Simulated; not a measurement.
```
CELL_PARAMETERS angstrom
0.00000 3.54063 0.00000
0.00000 0.00000 4.58233
3.54063 0.00000 0.00000
ATOMIC_POSITIONS crystal
Ca 0.00000 0.00000 0.85725
Pb 0.50000 0.50000 0.52761
```

Space group Pmm2; a structure from a database of computed crystals, not necessarily the ambient phase; changed on purpose from its base cell (mode 4 frozen in at -0.514 Å, equal normal strain along x, y and z -0.0167); not relaxed (largest force 1.0 eV/Å); computed pressure about 4 GPa in this cell.

All numbers below come from DFT PBE, scalar-relativistic, plane waves, PAW.

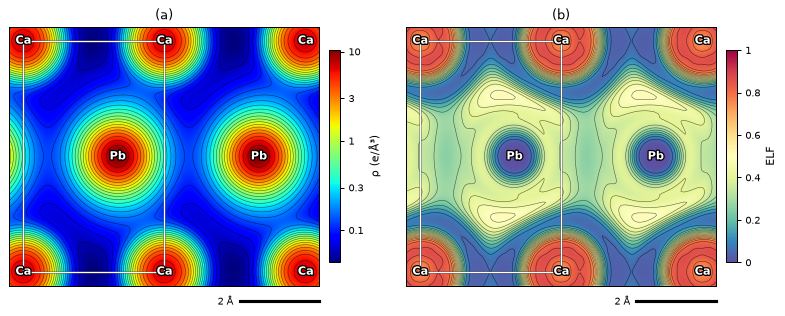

CaPb. (a) valence charge density (pseudo); (b) electron localisation function on the (11̄0) plane of the conventional cell.

Describe what can be read from this map.

- The section cuts through Ca and Pb sites.
- Ca–Pb (3.12 Å): the density is about 0.17 e/Å³ at the midpoint, with its minimum of 0.15 e/Å³ about 1.4 Å from Ca; the ELF is about 0.35 at the midpoint.
- Pb–Pb (3.54 Å): ρ at the midpoint is about 0.13 e/Å³; the ELF is about 0.25 at the midpoint (no localised pair shows between them).
- Ca–Ca (3.54 Å): ρ is about 0.04 e/Å³ halfway; the ELF is about 0.05 at the midpoint; no localised pair shows between them.
- Between the atoms the lowest density in this plane is 0.04 e/Å³.
- The features right at Ca lie inside the PAW spheres, where the map follows smoothed inner orbitals and isn't to be read closely.

Cost: the PBE single point behind this (2 atoms in its input) took 24 s of wall time on one thread of Arm Neoverse V2, with a peak memory of 0.53 GiB. Command: `dft run input.yaml --threads 1 --pin off --max-ram 2048MiB --backend cpu --events-out ev --progress --plain --runs-dir out`. The host was shared with other jobs. The program was a development build.
